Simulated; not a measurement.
# Second-order quadrupolar lines: ²⁷Al in MgAl₂C₂

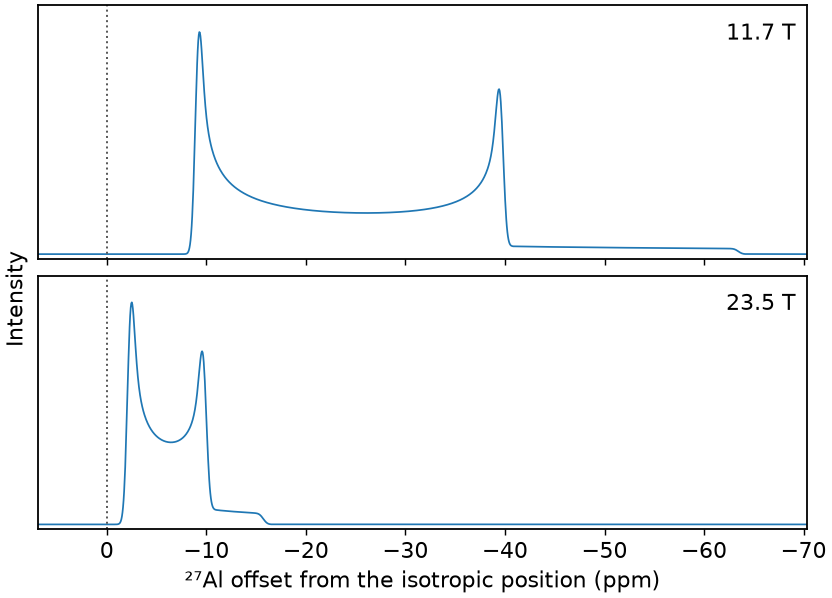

MgAl₂C₂ in the trigonal space group P3̄m1. The field gradients at the nuclei come from a PBEsol calculation by the program. ²⁷Al has spin 5/2. Drawn is its central transition under fast spinning, to second order in the quadrupolar coupling, with 0.76 ppm of broadening; dotted lines mark the isotropic shift.

| site | neighbours | atoms in the computed cell | C_Q (MHz) | η |
| --- | --- | --- | --- | --- |
| Al | four C at 2.00 to 2.21 Å | 2 | 8.45 | 0.00 |

The steps and horns of the line aren't separate sites; they belong to crystallites turned differently against the field. The second-order effect pulls the line to the right of its isotropic position, the centre of gravity of Al by 25.4 ppm at 11.7 T and by 6.3 ppm at 23.5 T. In ppm it falls with the square of the field, so the line also narrows by the same factor, 4.0.

Run time: 1.2 s on 4 threads of Arm Neoverse V1, shared host (SCF and fields at the nuclei, PBEsol, MgAl2C2, 5 atoms, k-mesh 9×9×5, cutoff 420 eV).
